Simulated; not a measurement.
# Relaxation around a Cu interstitial in GaN

A Cu interstitial in GaN, a crystal with space group P6₃mc: neutral, in a supercell of 73 atoms whose total spin moment was set to 1 μB. The atoms were relaxed with r²SCAN.

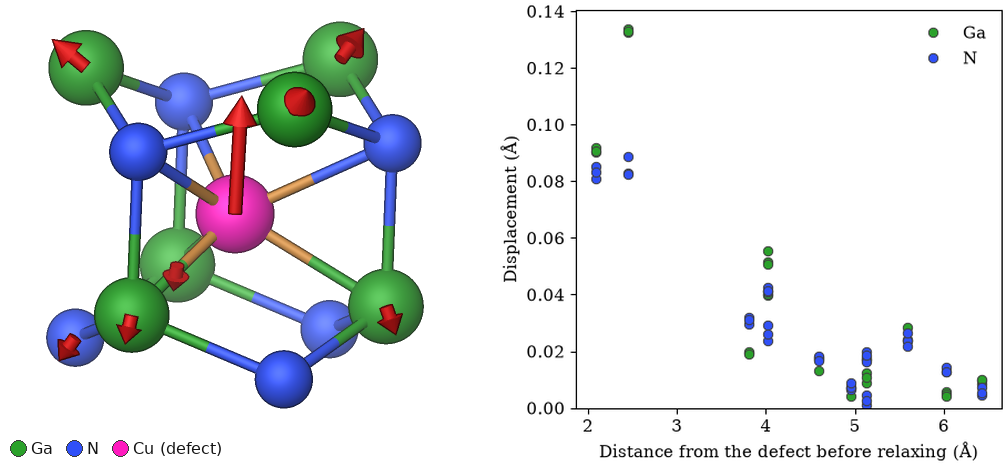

Left: the surroundings of the defect before relaxing, with arrows 4 times as long as the displacements. Right: how far each other atom moves.

The nearest neighbours of the Cu atom are three N and three Ga. Some of them move toward it and others away: N from 2.08 Å to 2.01–2.02 Å; Ga from 2.08 Å to 2.34–2.35 Å. Three Ga from farther out come as near as that, 2.35–2.37 Å away. Cu itself leaves the site's centre by 0.36 Å. The largest displacement of another atom is 0.13 Å; beyond 4.8 Å, half the shortest distance between a defect and its periodic image, no atom moves by more than 0.03 Å.

Run time: 9.7 min on 4 threads of Arm Neoverse V2, shared host (relaxation of atoms, r2SCAN, spin-polarised, Ga36CuN36, 73 atoms, k-mesh 1×1×1, cutoff 500 eV).
